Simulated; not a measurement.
# The crystal structure of LiAlSi₄O₁₀

LiAlSi₄O₁₀ in the monoclinic space group P2/c, with a = 7.684 Å, b = 5.176 Å, c = 11.854 Å and β = 113.1°. Cell and atoms were relaxed with PBEsol.

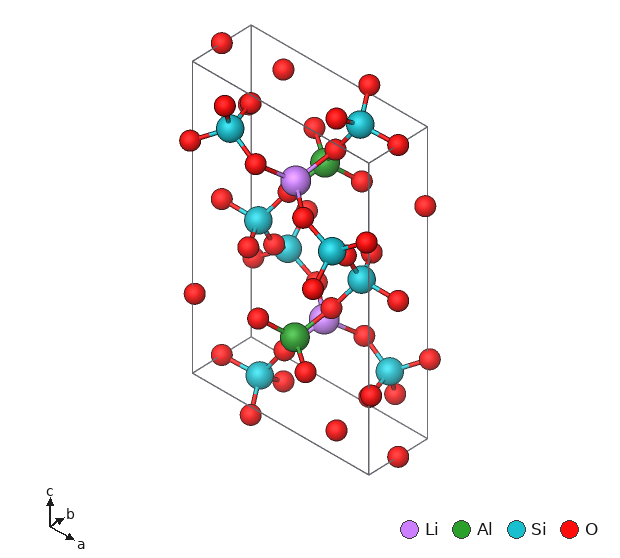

Thin lines mark the conventional cell. Atoms beyond the cell are drawn where they complete the neighbours of those inside.

Around each Li lie four O, 1.95 Å away. Around each Al lie four O, at the corners of a distorted tetrahedron, 1.74–1.75 Å away. Each Si has four O neighbours, 1.61–1.63 Å away, at the corners of a tetrahedron. No two AlO₄ tetrahedra have an atom in common. The SiO₄ tetrahedra share corners with one another. Taken together, the bonds run through the whole crystal in three dimensions.

The conventional cell holds 2 formula units in 433.7 Å³, which makes a density of 2.35 g/cm³. The structure is taken as given: this run doesn't tell whether it is the form that the compound takes at room conditions.

Measured cost: 50 s on 4 threads of AMD EPYC 9R45 (Zen 5), shared host (cell relaxation, PBEsol, LiAlSi4O10, 32 atoms, k-mesh 4×5×3, cutoff 420 eV).
